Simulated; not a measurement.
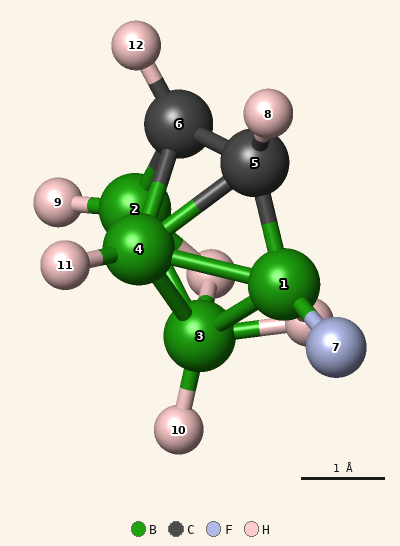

The input geometry (ball-and-stick view, seen at a tilt; atoms are numbered from 1 in the order of the input). Bond lengths as drawn: B–B 1.74 to 1.82 Å, B–C 1.52 to 1.77 Å, B–F 1.35 Å, B–H 1.19 to 1.35 Å, C–C 1.43 Å and C–H 1.09 Å.

Run report: C2H7B4F, single-point calculation

C2H7B4F, computed with RKS SVWN5/def2-mTZVPP.

The geometry comes from this level: B3LYP-D4/def2-SVP. Figures and captions count atoms from 1; the log counts them from 0 in places.

Input:
```yaml
crystal:
  periodic: [false, false, false]
  atoms:
    - {symbol: B, position_ang: [-1.142341, 0.029890, 0.811832]}
    - {symbol: B, position_ang: [0.908202, 0.392828, -1.017715]}
    - {symbol: B, position_ang: [0.109314, 1.252031, 0.351225]}
    - {symbol: B, position_ang: [0.601980, -0.403247, 0.547040]}
    - {symbol: C, position_ang: [-0.864927, -1.138997, -0.113782]}
    - {symbol: C, position_ang: [0.185214, -0.943952, -1.060244]}
    - {symbol: F, position_ang: [-1.883265, 0.055054, 1.938829]}
    - {symbol: H, position_ang: [-1.197764, -2.155572, 0.118155]}
    - {symbol: H, position_ang: [1.942138, 0.706571, -1.531044]}
    - {symbol: H, position_ang: [0.450403, 2.228487, 0.949369]}
    - {symbol: H, position_ang: [1.361853, -0.905420, 1.318242]}
    - {symbol: H, position_ang: [0.626722, -1.821185, -1.541986]}
    - {symbol: H, position_ang: [-1.220297, 1.232118, 0.202603]}
    - {symbol: H, position_ang: [0.122779, 1.471383, -0.972524]}
basis:
  gaussian: {orbitals: def2-mTZVPP}
hamiltonian: {xc: {name: SVWN5}}
scf: {omitted_lower_state_checks: [starts]}
output: {forces: true}
```

Run on 4 threads of Arm Neoverse V1, 23 GiB of memory available, shared host.

Command:
```bash
dft run in.yaml --threads 4 --pin off --events-out ev --progress --plain --max-ram 4787MiB
```

Output:
```
Functional definition: SVWN5
  name "SVWN5"
  cite "Dirac, Proc. Camb. Phil. Soc. 26, 376 (1930) doi:10.1017/S0305004100016108"
  cite "Slater, Phys. Rev. 81, 385 (1951) doi:10.1103/PhysRev.81.385"
  cite "Vosko, Wilk & Nusair, Can. J. Phys. 58, 1200 (1980) doi:10.1139/p80-159"
  exchange = slater_x
  correlation = vwn5_c
these checks for a lower state are left out or cut short: starts
1622 factors; their error is unknown
mean field evaluation 1: about -7531.6168 eV, gradient 7.6e1 eV
mean field evaluation 2: about -7499.4899 eV, gradient 1.3e2 eV
mean field evaluation 4: about -7546.0282 eV, gradient 1.7e1 eV
mean field evaluation 8: about -7546.6678 eV, gradient 2.2e-1 eV
mean field evaluation 16: about -7546.6436 eV, gradient 1.2e-3 eV
mean field -7546.64359145 eV, -277.3340366871 hartree, gradient 3.9e-5 eV, S^2 0.000000; 0 other end points of the search recorded, 0 dependent functions left out
the calculation of the forces begins
reference -7546.64364276 eV, -277.3340385725 hartree; 24, 24 occupied and 149, 149 virtual orbitals, 1622 factors
Total energy: -7546.64364276 eV, -277.3340385725 hartree
Atom 0 at    -1.142341     0.029890     0.811832 Å, force     0.265327    -0.050708     0.112159 eV/Å
Atom 1 at     0.908202     0.392828    -1.017715 Å, force    -0.358911    -0.146992     0.533149 eV/Å
Atom 2 at     0.109314     1.252031     0.351225 Å, force    -0.031640    -0.633469    -0.203447 eV/Å
Atom 3 at     0.601980    -0.403247     0.547040 Å, force    -0.437079     0.188711    -0.560607 eV/Å
Atom 4 at    -0.864927    -1.138997    -0.113782 Å, force     0.396527     0.404768     0.041566 eV/Å
Atom 5 at     0.185214    -0.943952    -1.060244 Å, force    -0.046366     0.377768     0.466498 eV/Å
Atom 6 at    -1.883265     0.055054     1.938829 Å, force     0.230096     0.020083    -0.361088 eV/Å
Atom 7 at    -1.197764    -2.155572     0.118155 Å, force    -0.015722    -0.056722     0.017513 eV/Å
Atom 8 at     1.942138     0.706571    -1.531044 Å, force    -0.042887    -0.005601     0.038159 eV/Å
Atom 9 at     0.450403     2.228487     0.949369 Å, force    -0.015874    -0.040257    -0.026833 eV/Å
Atom 10 at     1.361853    -0.905420     1.318242 Å, force    -0.047204     0.022252    -0.031213 eV/Å
Atom 11 at     0.626722    -1.821185    -1.541986 Å, force     0.021590    -0.046622    -0.024347 eV/Å
Atom 12 at    -1.220297     1.232118     0.202603 Å, force     0.080457     0.003839    -0.028704 eV/Å
Atom 13 at     0.122779     1.471383    -0.972524 Å, force     0.001686    -0.037050     0.027195 eV/Å
Dipole moment:    -0.009935    -0.107693    -0.306782 e Å
Checks for a lower state left out: starts
```

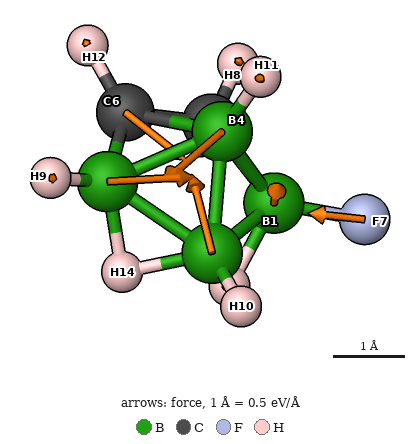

Forces on the atoms as orange arrows (ball-and-stick view, seen at a tilt; atoms are numbered from 1 in the order of the input); the smallest are left out. The largest act on B4 (0.74 eV/Å); B3 (0.67 eV/Å); B2 (0.66 eV/Å); C6 (0.60 eV/Å), among others. The geometry is not a stationary point of this energy.

Key numbers:

- outcome: converged
- total energy: −7546.6436 eV
- SCF solution under orbital rotations: stable
- largest force (length of the vector): 0.735 eV/Å
- dipole moment: 1.56 D
- wall time: 1.4 s (CPU time 5.2 s)
- peak memory: 0.2 GiB
